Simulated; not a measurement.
## λ, α²F and ρ(T) of Ce2In8Pt (P4/mmm)

Question: is the lattice of Ce2In8Pt (P4/mmm) stable, and if so, what are its coupling constant and resistivity?

Method: DFT PBEsol, scalar-relativistic, plane waves, PAW, the trivalent lanthanide norm-conserving with 4f in the core; PAW set nc+soft_1.

**Measured values to reproduce.**

For Ce2PtIn8 (125 microgram In self-flux crystal), “Fermi-surface topology of the heavy-fermion system Ce2PtIn8” (2019, arxiv:1906.00700) gives, by relaxation calorimetry: Sommerfeld coefficient γ (electronic specific heat coefficient after subtracting impurity …) 500 mJ/(mol K²).

### Step 1. The structure

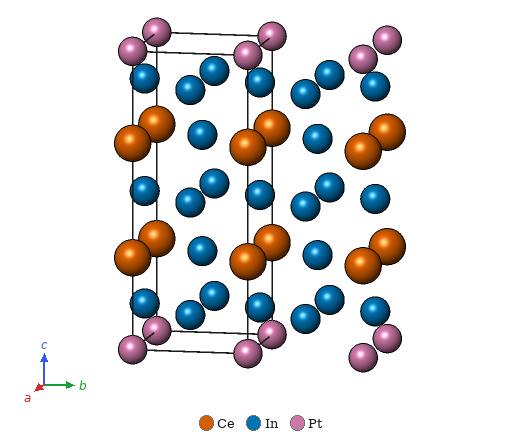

The cell as given, slightly off an axis (cerium orange, indium blue, platinum pink). 1×2×1 cells are drawn. Some periodic images of atoms are drawn too.

### Step 2. Relaxing cell and atoms

Lattice constant and positions set the bands and the force constants, so the cell is relaxed first.

input.yaml reads:

```yaml
crystal:
  lattice:
    - [4.73561084, 0.0, 0.0]
    - [0.0, 4.73561084, 0.0]
    - [0.0, 0.0, 12.16539606]
  atoms:
    - { symbol: Ce, position: [0.0, 0.0, 0.69179467] }
    - { symbol: Ce, position: [0.0, 0.0, 0.30820533] }
    - { symbol: In, position: [0.5, 0.0, 0.8769427] }
    - { symbol: In, position: [0.0, 0.5, 0.8769427] }
    - { symbol: In, position: [0.5, 0.0, 0.1230573] }
    - { symbol: In, position: [0.0, 0.5, 0.1230573] }
    - { symbol: In, position: [0.5, 0.0, 0.5] }
    - { symbol: In, position: [0.0, 0.5, 0.5] }
    - { symbol: In, position: [0.5, 0.5, 0.69488261] }
    - { symbol: In, position: [0.5, 0.5, 0.30511739] }
    - { symbol: Pt, position: [0.0, 0.0, 0.0] }
kpoints:
  mp_grid: { grid: [6, 6, 2] }
hamiltonian:
  xc: pbesol
  pseudopotentials:
    kind: paw
    paw:
      Ce: "pseudopotentials/pbe/nc/lanthanide_3plus/Ce.nc.paw"
      folder: soft_1
    xc_functional: pbe
scf:
  occupations: { method: gaussian, width: 0.1 }
output:
  forces: true
  stress: true
  eigenvalues: true
relax:
  adjacent_minimum: "off"
  f_tol: 0.005
  max_steps: 80
  cell: { stress_tol: 0.05 }
```

Run with:

```sh
> dft run input.yaml --threads 8 --pin off --max-ram 20480MiB --backend cpu --events-out ev --progress --plain --runs-dir out
```

Numbers of over 12 decimals in the logs are rounded to 6 here.

Output:

```text
Ce: read from a norm-conserving record beside PAW files; such a site has no one-centre terms, and under a hybrid no exact exchange with its core (scaled_semilocal), whatever hamiltonian.pseudopotentials.frozen_core_exchange says
Engine: dft, aarch64-unknown-linux-gnu
Pseudopotentials: kind: paw
Pseudopotential: Ce, nc, valence charge 11, recommended cutoff 653.07327 eV (normal), <dir>
Pseudopotential: In, paw, valence charge 13, recommended cutoff 420 eV (normal), soft_1/In.paw
Pseudopotential: Pt, paw, valence charge 18, recommended cutoff 420 eV (normal), soft_1/Pt.paw
Functional definition: PBEsol
  exchange = pbesol_x
  correlation = pbesol_c
Crystal: 11 atoms, lattice volume = 272.821 Å³
Basis set: ecut = 653.07327 eV, 10303 PW (Γ), exchange–correlation on 80×80×216 points (8 copies of the dense FFT grid, shifted against one another)
Bands: 87, of which v1, the nominal top of the filled ones, is band 72 counted from 1 (71 counted from 0)
Symmetry: 16 space group operations
Space group: P4/mmm (ITA 123), of the structure as read, at distance tolerance 6.5e-5 Å
k-points: 20 of 72
Non-local potential: Ce, projectors of the file, l = 0: 2, l = 1: 2, l = 2: 2, l = 3: 1
Non-local potential: In, projectors of the file, l = 0: 2, l = 1: 2, l = 2: 2, l = 3: 1
Non-local potential: Pt, projectors of the file, l = 0: 3, l = 1: 2, l = 2: 2, l = 3: 1
PAW form: soft (Blöchl's): semilocal exchange-correlation on the pseudo side does not see the compensation charge
PAW frozen core: In, regenerated for the run's functional, and the local potential with it (the file was generated under x = pbe(κ = 0.804, μ = 0.219515), c = pbe(β = 0.066725))
PAW frozen core: Pt, regenerated for the run's functional, and the local potential with it (the file was generated under x = pbe(κ = 0.804, μ = 0.219515), c = pbe(β = 0.066725))
PAW one-centre angular grid: In, 590 points (default); XC on 64 Gauss nodes
PAW one-centre angular grid: Pt, 590 points (default); XC on 64 Gauss nodes
Initial density: superposition of atomic densities (chi_scale 0.1, normalization cell, long waves 24 % of neutral atoms (reshape's long-wave potential 1.24 eV rms, cloud 3.46 Å wide))
Initial wavefunctions: pseudopotential atomic-orbital guess
Functional: x = pbesol(κ = 0.804, μ = 0.123457), c = pbesol(β = 0.046)
SCF iter   1: F=—  HF=-58581.040502 eV  |F-HF|=—  |Δ(HF+E_count)|=         —  Δρ=2.24e-1  dr2=1.00e3  ethr=3.10e-3  ⟨swp⟩=6.7  Hψ=6736  notcnv=0
preconditioner: auto → Kerker (q_TF=auto, 2.453 Å⁻¹)  [metal: Δε(μ)=0.047 eV  Ē_g=13.388 eV  σ=0.100 eV  W_gap=0.26  n_scr=64 (ndim 8)  ℏωp=25.8 eV  f_vac=0.000  D(μ)=5.35/eV (n_scr^D=30)]
SCF iter   2: F=—  HF=-58548.648837 eV  |F-HF|=—  |Δ(HF+E_count)|=    3.24e1  Δρ=9.59e-2  dr2=5.80e1  ethr=3.10e-3  ⟨swp⟩=4.3  Hψ=4306  notcnv=0  defer=140
SCF iter   3: F=—  HF=-58540.135258 eV  |F-HF|=—  |Δ(HF+E_count)|=    8.51e0  Δρ=4.21e-2  dr2=2.50e1  ethr=3.10e-3  ⟨swp⟩=3.1  Hψ=4021  notcnv=0  defer=141
SCF iter   4: F=—  HF=-58537.672341 eV  |F-HF|=—  |Δ(HF+E_count)|=    2.46e0  Δρ=3.64e-2  dr2=1.99e1  ethr=3.10e-3  ⟨swp⟩=3.5  Hψ=4023  notcnv=0  defer=127
SCF iter   5: F=—  HF=-58536.277876 eV  |F-HF|=—  |Δ(HF+E_count)|=    1.39e0  Δρ=6.77e-3  dr2=1.94e0  ethr=3.10e-3  ⟨swp⟩=3.1  Hψ=3717  notcnv=0  defer=134
SCF iter   6: F=—  HF=-58536.148510 eV  |F-HF|=—  |Δ(HF+E_count)|=   1.29e-1  Δρ=7.03e-3  dr2=7.73e-1  ethr=1.34e-3  ⟨swp⟩=2.7  Hψ=2418  notcnv=0  defer=135
SCF iter   7: F=—  HF=-58536.066429 eV  |F-HF|=—  |Δ(HF+E_count)|=   8.21e-2  Δρ=1.11e-3  dr2=2.60e-2  ethr=5.37e-4  ⟨swp⟩=3.0  Hψ=2063  notcnv=0  defer=135
SCF iter   8: F=—  HF=-58536.064339 eV  |F-HF|=—  |Δ(HF+E_count)|=   2.09e-3  Δρ=4.02e-4  dr2=1.83e-3  ethr=1.80e-5  ⟨swp⟩=2.1  Hψ=2251  notcnv=0  defer=136
SCF iter   9: F=—  HF=-58536.064327 eV  |F-HF|=—  |Δ(HF+E_count)|=   1.23e-5  Δρ=2.77e-4  dr2=1.10e-3  ethr=1.27e-6  ⟨swp⟩=2.0  Hψ=2633  notcnv=0  defer=136
SCF iter  10: F=—  HF=-58536.064215 eV  |F-HF|=—  |Δ(HF+E_count)|=   1.12e-4  Δρ=1.14e-4  dr2=1.22e-4  ethr=7.67e-7  ⟨swp⟩=1.8  Hψ=1675  notcnv=0  defer=136
SCF iter  11: F=—  HF=-58536.064206 eV  |F-HF|=—  |Δ(HF+E_count)|=   8.37e-6  Δρ=1.39e-5  dr2=1.35e-6  ethr=8.49e-8  ⟨swp⟩=2.0  Hψ=1979  notcnv=0  defer=136
SCF iter  12: F=—  HF=-58536.064177 eV  |F-HF|=—  |Δ(HF+E_count)|=   2.89e-5  Δρ=5.85e-6  dr2=2.72e-7  ethr=9.40e-10  ⟨swp⟩=2.5  Hψ=3032  notcnv=0  defer=136
SCF iter  13: F=-58536.064177 eV  HF=-58536.064177 eV  |F-HF|=1.96e-8  |Δ(HF+E_count)|=   2.46e-8  Δρ=2.13e-6  dr2=3.01e-8  ethr=6.94e-11  ⟨swp⟩=12.9  Hψ=8786  notcnv=0
SCF 1 converged in 13 iterations: F = -58536.064177 eV  dr2 = 3.01e-8
  greatest PAW one-centre occupation: 1.000 electrons in one spin orbital (limit 2), on the Pt atom at site 10 (counted from 0), in its partial waves of l = 0
relax step   1: F+E_penalty+E_count = -58536.06417741 eV  Δ(F+E_penalty+E_count) = +0.000e0 eV  max|allowed force component| = 1.037e-1 eV/Å  Δτ_max = 0.0000 Å  P = -1.344 GPa  Ω = 272.821 Å³  (13 SCF iters, dr2 threshold 1.00e-7 eV, accepted)
Crystal: 11 atoms, lattice volume = 263.536 Å³
Basis set: ecut = 653.07327 eV, 10039 PW (Γ), exchange–correlation on 80×80×216 points (8 copies of the dense FFT grid, shifted against one another)
Initial density: handed on by an earlier stage of this run
Initial wavefunctions: those handed on with the density
iter 1 solved again at ethr=2.70e-4 eV; its pass at ethr=3.10e-3 eV (dr2=3.88e-1 eV) is discarded
SCF iter   1: F=—  HF=-58536.120933 eV  |F-HF|=—  |Δ(HF+E_count)|=         —  Δρ=4.48e-3  dr2=3.90e-1  ethr=2.70e-4  ⟨swp⟩=1.3  Hψ=7808  notcnv=0
preconditioner: auto → Resta (q_TF=auto, 2.467 Å⁻¹)  ε∞=4.5  [insulator: Δε(μ)=0.144 eV  Ē_g=14.033 eV  σ=0.100 eV  W_gap=0.68  n_scr=72 (ndim 8)  ℏωp=26.3 eV  f_vac=0.003  D(μ)=1.40/eV (n_scr^D=2)  ε∞_Penn≈4.5]
SCF iter   2: F=—  HF=-58536.081165 eV  |F-HF|=—  |Δ(HF+E_count)|=   3.98e-2  Δρ=1.90e-3  dr2=3.10e-2  ethr=2.70e-4  ⟨swp⟩=2.2  Hψ=1982  notcnv=0
SCF iter   3: F=—  HF=-58536.076409 eV  |F-HF|=—  |Δ(HF+E_count)|=   4.76e-3  Δρ=5.94e-4  dr2=2.40e-3  ethr=2.16e-5  ⟨swp⟩=2.0  Hψ=2107  notcnv=0
SCF iter   4: F=—  HF=-58536.076122 eV  |F-HF|=—  |Δ(HF+E_count)|=   2.87e-4  Δρ=1.96e-4  dr2=1.04e-4  ethr=1.67e-6  ⟨swp⟩=1.8  Hψ=1923  notcnv=0  defer=1
SCF iter   5: F=—  HF=-58536.076089 eV  |F-HF|=—  |Δ(HF+E_count)|=   3.31e-5  Δρ=3.52e-5  dr2=3.85e-6  ethr=7.23e-8  ⟨swp⟩=2.0  Hψ=3058  notcnv=0  defer=1
SCF iter   6: F=-58536.076089 eV  HF=-58536.076089 eV  |F-HF|=7.49e-8  |Δ(HF+E_count)|=   2.09e-7  Δρ=8.91e-6  dr2=3.46e-7  ethr=7.64e-10  ⟨swp⟩=8.9  Hψ=8208  notcnv=0
[...]
SCF iter   6: F=-58536.099250 eV  HF=-58536.099250 eV  |F-HF|=2.60e-8  |Δ(HF+E_count)|=   1.20e-7  Δρ=5.56e-6  dr2=1.41e-7  ethr=7.64e-10  ⟨swp⟩=6.8  Hψ=7732  notcnv=0
SCF 3 converged in 6 iterations: F = -58536.099250 eV  dr2 = 1.41e-7
relax step   3: F+E_penalty+E_count = -58536.09924965 eV  Δ(F+E_penalty+E_count) = -2.316e-2 eV  max|allowed force component| = 2.278e-2 eV/Å  Δτ_max = 0.0161 Å  P = -0.047 GPa  Ω = 267.722 Å³  energy of the carried Pulay correction = +8.599e-5 eV  (6 SCF iters, dr2 threshold 1.10e-6 eV, accepted)
[...]
relax step   4: F+E_penalty+E_count = -58536.09949881 eV  Δ(F+E_penalty+E_count) = -2.492e-4 eV  max|allowed force component| = 8.321e-3 eV/Å  Δτ_max = 0.0036 Å  P = -0.004 GPa  Ω = 267.635 Å³  energy of the carried Pulay correction = +8.747e-5 eV  (6 SCF iters, dr2 threshold 3.24e-8 eV, accepted)
[...]
relax step   5: F+E_penalty+E_count = -58536.09952911 eV  Δ(F+E_penalty+E_count) = -3.030e-5 eV  max|allowed force component| = 9.839e-4 eV/Å  Δτ_max = 0.0033 Å  P = +0.005 GPa  Ω = 267.590 Å³  energy of the carried Pulay correction = +8.824e-5 eV  (6 SCF iters, dr2 threshold 4.33e-9 eV, accepted)
Initial wavefunctions: pseudopotential atomic-orbital guess (no wavefunctions were taken with the density)
iter 1 solved again at ethr=1.37e-7 eV; its pass at ethr=3.10e-3 eV (dr2=1.97e-4 eV) is discarded
SCF iter   1: F=—  HF=-58536.099451 eV  |F-HF|=—  |Δ(HF+E_count)|=         —  Δρ=1.16e-5  dr2=9.73e-9  ethr=1.37e-7  ⟨swp⟩=3.0  Hψ=11314  notcnv=0
eigensolver tolerance schedule: the retry pair's looser diagonalisation over-reported the residual by 20264.22 of it (diagonalisation noise at 8.56 of the residual, at the tolerance the schedule requests for it); recorded, not acted on — ethr = c·dr2/N_el stays at c = 1.0e-1
preconditioner: auto → Resta (q_TF=auto, 2.461 Å⁻¹)  ε∞=4.5  [insulator: Δε(μ)=0.110 eV  Ē_g=14.023 eV  σ=0.100 eV  W_gap=0.55  n_scr=72 (ndim 8)  ℏωp=26.1 eV  f_vac=0.004  D(μ)=1.93/eV (n_scr^D=4)  ε∞_Penn≈4.5]
SCF iter   2: F=—  HF=-58536.099451 eV  |F-HF|=—  |Δ(HF+E_count)|=   2.05e-7  Δρ=5.90e-6  dr2=2.66e-9  ethr=6.76e-12  ⟨swp⟩=3.1  Hψ=4601  notcnv=0
SCF iter   3: F=—  HF=-58536.099451 eV  |F-HF|=—  |Δ(HF+E_count)|=   7.99e-8  Δρ=6.19e-7  dr2=1.54e-10  ethr=1.85e-12  ⟨swp⟩=2.0  Hψ=3027  notcnv=0
iter 4 did not close the SCF: its close was put off for the readings that it lacked (scf_convergence_deferred on its scf_iter line)
SCF iter   4: F=-58536.099451 eV  HF=-58536.099451 eV  |F-HF|=0.00e0  |Δ(HF+E_count)|=  7.93e-10  Δρ=6.46e-8  dr2=1.29e-11  ethr=1.00e-12  ⟨swp⟩=1.0  Hψ=1740  notcnv=0
iter 5 did not close the SCF: its close was put off for the readings that it lacked (scf_convergence_deferred on its scf_iter line)
SCF iter   5: F=-58536.099451 eV  HF=-58536.099451 eV  |F-HF|=0.00e0  |Δ(HF+E_count)|=    0.00e0  Δρ=2.66e-8  dr2=1.28e-12  ethr=1.00e-12  ⟨swp⟩=1.0  Hψ=1740  notcnv=0
iter 6 did not close the SCF: its close was put off for the readings that it lacked (scf_convergence_deferred on its scf_iter line)
SCF iter   6: F=-58536.099451 eV  HF=-58536.099451 eV  |F-HF|=7.28e-12  |Δ(HF+E_count)|=    0.00e0  Δρ=7.20e-9  dr2=1.63e-13  ethr=1.00e-12  ⟨swp⟩=1.0  Hψ=1740  notcnv=0
iter 7 did not close the SCF: its close was put off for the readings that it lacked (scf_convergence_deferred on its scf_iter line)
SCF iter   7: F=-58536.099451 eV  HF=-58536.099451 eV  |F-HF|=7.28e-12  |Δ(HF+E_count)|=    0.00e0  Δρ=1.72e-9  dr2=1.18e-14  ethr=1.00e-12  ⟨swp⟩=1.0  Hψ=1740  notcnv=0
SCF iter   8: F=-58536.099451 eV  HF=-58536.099451 eV  |F-HF|=7.28e-12  |Δ(HF+E_count)|=    0.00e0  Δρ=5.48e-10  dr2=1.01e-15  ethr=1.00e-12  ⟨swp⟩=1.0  Hψ=3560  notcnv=0
SCF 6 converged in 8 iterations: F = -58536.099451 eV  dr2 = 1.01e-15
relax step   6: F+E_penalty+E_count = -58536.09945142 eV  Δ(F+E_penalty+E_count) = +7.769e-5 eV  max|allowed force component| = 9.830e-4 eV/Å  Δτ_max = 0.0000 Å  P = +0.005 GPa  Ω = 267.590 Å³  stress off target by 1.36e-2 GPa  SCF on the basis re-selected at this cell (its energy is not comparable with the rows above)  (8 SCF iters)
basis re-selected at this cell: Δ(F+E_penalty+E_count) = +7.769e-5 eV, ΔP = -0.000 GPa vs the last step (what re-selecting the basis moved, of the pressure what is left beyond the Pulay correction that the steps carried, after the strain that the cell walked since its last selection, with what the two solves' SCF thresholds leave and, on support functions, any second-order correction that the steps lacked; it is no m [...]
SCF converged after 8 iterations
Free energy (F): -58536.099451 eV
Harris-Foulkes:  -58536.099451 eV  (|F-HF|=7.28e-12)
Internal energy: -58536.089809 eV  (E = F + TS)
E sigma→0 (E₀):  -58536.094630 eV
Entropy (-TS):   -0.009642 eV (-0.877 meV/atom)
Fermi energy:    12.514999 eV
--- Per-component energies (eV) ---
  E_band       = -368.691152
  E_kinetic    = 2806.393947
  E_local      = -11718.925571  (includes V_loc(G=0)·N_el)
  E_nonlocal   = 2959.734981
  E_hartree    = 4724.823949
  E_xc         = -1814.019469
  E_vxc        = -1340.361484  (∫ρ·V_xc dr)
  E_paw        = -42440.747912  (= ΣΔE_a)
  E_vpaw       = -2525.180627  (= ΣTr[D̂ρ^β])
  E_aug_tail   = -0.000296  (compensation charges beyond the density's cutoff)
  E_ewald      = -13055.523697
  E_core_change = 2.174259  (= ΣΔE_core)
  E_smearing   = -0.009642  (= −TS)
  E_closure    = 0.000000  (closes the sum)
  Σ components = -58536.099451   (vs F -58536.099451, Δ=0.00e0)
--- Forces (eV/Å), atoms counted from 1 ---
  atom   1  Ce     0.00000000    -0.00000000    -0.00094405
  atom   2  Ce    -0.00000000     0.00000000     0.00094405
  atom   3  In     0.00000000     0.00000000     0.00098296
  atom   4  In    -0.00000000    -0.00000000     0.00098296
  atom   5  In    -0.00000000    -0.00000000    -0.00098296
  atom   6  In     0.00000000     0.00000000    -0.00098296
  atom   7  In    -0.00000000     0.00000000     0.00000000
  atom   8  In     0.00000000     0.00000000     0.00000000
  atom   9  In     0.00000000    -0.00000000    -0.00019909
  atom  10  In    -0.00000000     0.00000000     0.00019909
  atom  11  Pt    -0.00000000    -0.00000000     0.00000000
  max |Σ_I F_I| component: 8.13e-20 eV/Å
--- Stress (GPa, compression-positive) ---
        0.000477       0.000000      -0.000000
        0.000000       0.000477       0.000000
       -0.000000       0.000000       0.013560
  P = ⅓ Tr σ = 0.0048 GPa (0.048 kbar)
--- Band table (eV; the first three rows and the last of 20) ---
  k-point 0: bands = [... 68 lower, 11.6539, 11.9743, 12.2731, 12.7509, 12.7509, 13.2436, 14.2437, 14.2437, ... 11 higher]
  k-point 1: bands = [... 68 lower, 11.1500, 11.1945, 12.6614, 12.6614, 13.1461, 13.9420, 14.1006, 14.1161, ... 11 higher]
  k-point 2: bands = [... 68 lower, 11.6762, 11.9966, 12.4130, 12.7114, 13.0790, 13.2603, 13.3593, 13.5926, ... 11 higher]
  k-point 19: bands = [... 68 lower, 10.8082, 10.8082, 10.8103, 11.2254, 11.6686, 11.6686, 13.3428, 15.0379, ... 11 higher]
--- Relaxed structure (5 steps of the walk, 5 accepted, 1 SCFs on fresh bases) ---
  F+E_penalty+E_count = -58536.09945142 eV   max|allowed force component| = 9.830e-4 eV/Å   (the final SCF, on the basis selected at the relaxed cell)
  cell:  # Å, volume = 267.5898 Å³
    - [4.684744, 0, 0]
    - [0, 4.684744, 0]
    - [0, 0, 12.192639]
  atoms:
    - { symbol: Ce, position: [0, 0, 0.692257] }
    - { symbol: Ce, position: [0, 0, 0.307743] }
    - { symbol: In, position: [0.5, 0, 0.877425] }
    - { symbol: In, position: [0, 0.5, 0.877425] }
    - { symbol: In, position: [0.5, 0, 0.122575] }
    - { symbol: In, position: [0, 0.5, 0.122575] }
    - { symbol: In, position: [0.5, 0, 0.500000] }
    - { symbol: In, position: [0, 0.5, 0.500000] }
    - { symbol: In, position: [0.5, 0.5, 0.692031] }
    - { symbol: In, position: [0.5, 0.5, 0.307969] }
    - { symbol: Pt, position: [0, 0, 0] }
```

Run time: 49 s. Hardware: 8 threads of Arm Neoverse V1, shared host; peak memory 2.3 GiB; 6.3 min of CPU time.

The files freeze the 4f shell of Ce into the core, so its moment is left out.

Step by step:

| step | energy less that of the first step (eV) | largest force component (eV/Å) | pressure (GPa) | volume (Å³) |
| --- | --- | --- | --- | --- |
| 1 | 0.0000 | 0.1037 | -1.34 | 272.82 |
| 2 | -0.0119 | 0.1401 | 1.27 | 263.54 |
| 3 | -0.0351 | 0.0228 | -0.05 | 267.72 |
| 4 | -0.0353 | 0.0083 | 0.00 | 267.64 |
| 5 | -0.0354 | 0.0010 | 0.01 | 267.59 |
| 6* | -0.0353 | 0.0010 | 0.00 | 267.59 |

Relaxation steps marked * repeat the geometry before them on a plane-wave basis chosen anew for their cell, so energy and pressure can jump there.

Forces are held to the 16 operations that the run works with; a distortion that breaks them can't arise in this run.

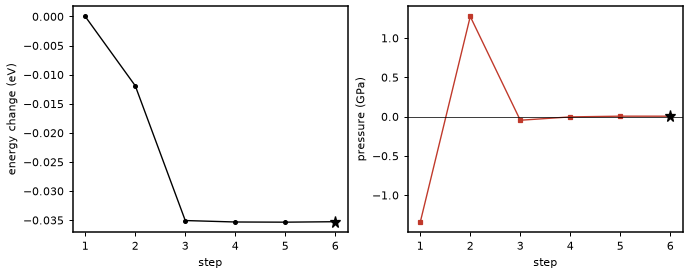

Energy and pressure along the relaxation. Stars mark steps on a basis chosen anew.

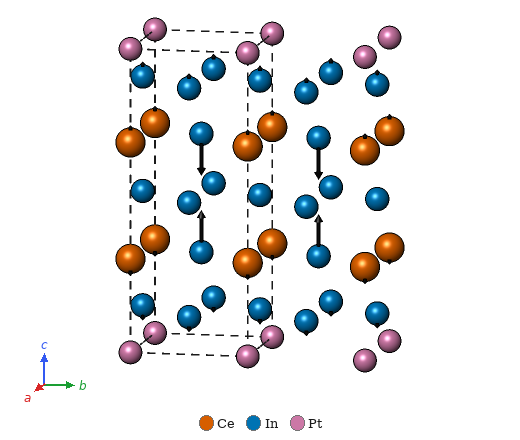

Displacements in the relaxation, exaggerated, measured against the changing cell; the longest in the cell stands for 0.03 Å. 1×2×1 cells are drawn. Some periodic images of atoms are drawn too.

| conventional cell, symmetrised | before | after | change |
| --- | --- | --- | --- |
| a (Å) | 4.736 | 4.685 | -1.1 % |
| b (Å) | 4.736 | 4.685 | -1.1 % |
| c (Å) | 12.165 | 12.193 | +0.2 % |
| volume (Å³/atom) | 24.80 | 24.33 | -1.9 % |

The atoms that moved most (Å, as changes of fractional coordinates times the final cell):

| atom | dx | dy | dz | length |
| --- | --- | --- | --- | --- |
| In10 | 0.000 | 0.000 | 0.035 | 0.035 |
| In9 | 0.000 | 0.000 | -0.035 | 0.035 |
| In4 | 0.000 | 0.000 | 0.006 | 0.006 |
| In3 | 0.000 | 0.000 | 0.006 | 0.006 |
| In6 | 0.000 | 0.000 | -0.006 | 0.006 |
| In5 | 0.000 | 0.000 | -0.006 | 0.006 |
| Ce1 | 0.000 | 0.000 | 0.006 | 0.006 |
| Ce2 | 0.000 | 0.000 | -0.006 | 0.006 |

The relaxed structure:

```cif
data_structure
_symmetry_space_group_name_H-M 'P 1'
_symmetry_Int_Tables_number 1
_cell_length_a 4.6847
_cell_length_b 4.6847
_cell_length_c 12.1926
_cell_angle_alpha 90.000
_cell_angle_beta 90.000
_cell_angle_gamma 90.000
_cell_volume 267.59
loop_
_atom_site_label
_atom_site_type_symbol
_atom_site_fract_x
_atom_site_fract_y
_atom_site_fract_z
_atom_site_occupancy
Ce1 Ce 0.00000 0.00000 0.69226 1
Ce2 Ce 0.00000 0.00000 0.30774 1
In3 In 0.50000 0.00000 0.87743 1
In4 In 0.00000 0.50000 0.87743 1
In5 In 0.50000 0.00000 0.12257 1
In6 In 0.00000 0.50000 0.12257 1
In7 In 0.50000 0.00000 0.50000 1
In8 In 0.00000 0.50000 0.50000 1
In9 In 0.50000 0.50000 0.69203 1
In10 In 0.50000 0.50000 0.30797 1
Pt11 Pt 0.00000 0.00000 0.00000 1
```

Numbers from this step:

```yaml
pressure: 0.004838 GPa
volume_per_atom: 24.33 Å³/atom
metallic_on_mesh: yes
gap_on_the_k_mesh: 0 eV
```

The largest force is now 9.8e-4 eV/Å and the largest stress component 0.014 GPa.

(Part 1 of 4 ends here.)

[Logs are printed without paths, hosts, clocks, repeated set-up lines and the standing remarks that a program may print on its own settings, such as how far it seeks lower states.]

[Hosts, paths, dates, database ids (printed as entryN), source tags and the programs' standing remarks are cut or masked in the printed files.]
